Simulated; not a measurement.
System: BiOCl (P4/nmm).

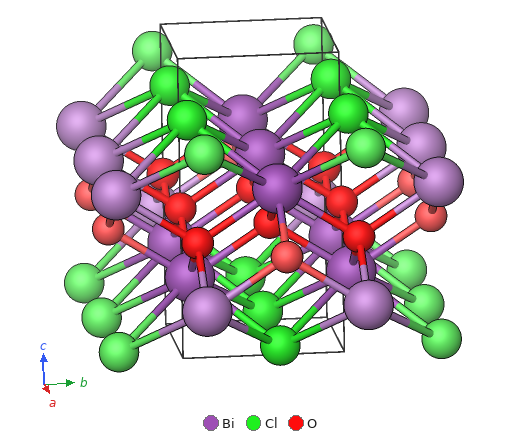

The structure (bismuth purple, chlorine green, oxygen red). 2×1×1 cells are drawn. Some periodic images of atoms are drawn too.

```xyz
6
Lattice="3.8855 0.0000 0.0000 0.0000 3.8855 0.0000 0.0000 0.0000 7.3489" Properties=species:S:1:pos:R:3 pbc="T T T"
Bi    1.9428    0.0000    2.4181
Bi    0.0000    1.9428    4.9308
Cl    0.0000    1.9428    1.0818
Cl    1.9428    0.0000    6.2671
O     0.0000    0.0000    3.6745
O     1.9428    1.9428    3.6745
```

The cell and positions come from the Crystallography Open Database and are kept as given unless a step says otherwise. Spin-orbit coupling is left out unless a run names it. PAW set soft_2, made with PBE.

Gaps computed with an electronic-structure code without a self-energy: LDA 2.49 eV, HSE06 3.60 eV and PBE0 4.28 eV. The mean ε∞ by LDA perturbation theory is 6.30.

Q: Estimate the G0W0@LDA gap with 4×4×2 mesh, 878 empty bands, screening to 230 eV, default PAW files.

About 3.80 eV: on its mesh the run moves the gap from 2.57 eV by +1.23 eV. A band edge moves to another state on the way. Among the scalar-relativistic levels given, HSE06 is nearest (−0.20 eV). One-shot corrections scale roughly with one over ε∞, here 0.16. Bands and cutoff are finite, so the gap is not at the basis limit. The miss can reach some tenths of an eV and take either sign; the mesh is an error of its own. The 4×4×2 mesh is coarse for this cell (its supercell is 15 Å along the shortest edge). The RPA ε∞ on it, from the LDA start, is 5.28 and 6.60; such meshes misread the long-range screening, most where the gap is narrow. Where an edge is built on 6p states of lead, bismuth or thallium, scalar-relativistic gaps usually stand too wide, by a few tenths to over one eV. The many-body steps are scalar-relativistic: spin-orbit coupling is not in them.

Wall times in the study that this comes from, which may hold more runs than are used here (BiClO, 6 atoms, cutoff 420 eV), all on 1 × NVIDIA H100 80GB HBM3 (shared by up to 3 runs) with 3 threads of AMD EPYC 7R13 (Zen 3), shared host:

| run | level | k-mesh | empty bands | screening cutoff | frequencies | wall time |
| --- | --- | --- | --- | --- | --- | --- |
| SCF and bands | LDA | 6×6×4 | – | – | – | 3.4 s |
| G0W0 | LDA | 4×4×2 | 878 | 230 eV | contour deformation | 30 s |
| SCF and bands | HSE06 | 4×4×2 | – | – | – | 16 s |
| dielectric response | LDA | 6×6×4 | – | – | – | 15 s |
| SCF and bands | PBE0 | 4×4×2 | – | – | – | 39 s |

[Paths, hosts, dates, memory and timing lines, banners, echoed tables and standing remarks are left out of the program output.]

[Logs are printed without paths, hosts, clocks, repeated set-up lines and the standing remarks that a program may print on its own settings, such as how far it seeks lower states.]

[Runs of the session that timed out or met a known fault of the program may be left out.]

[Cells called generated may have been cut or substituted from an entry of the Crystallography Open Database or the Materials Project.]

[Hosts, paths, dates, database ids (printed as entryN), source tags and the programs' standing remarks are cut or masked in the printed files.]
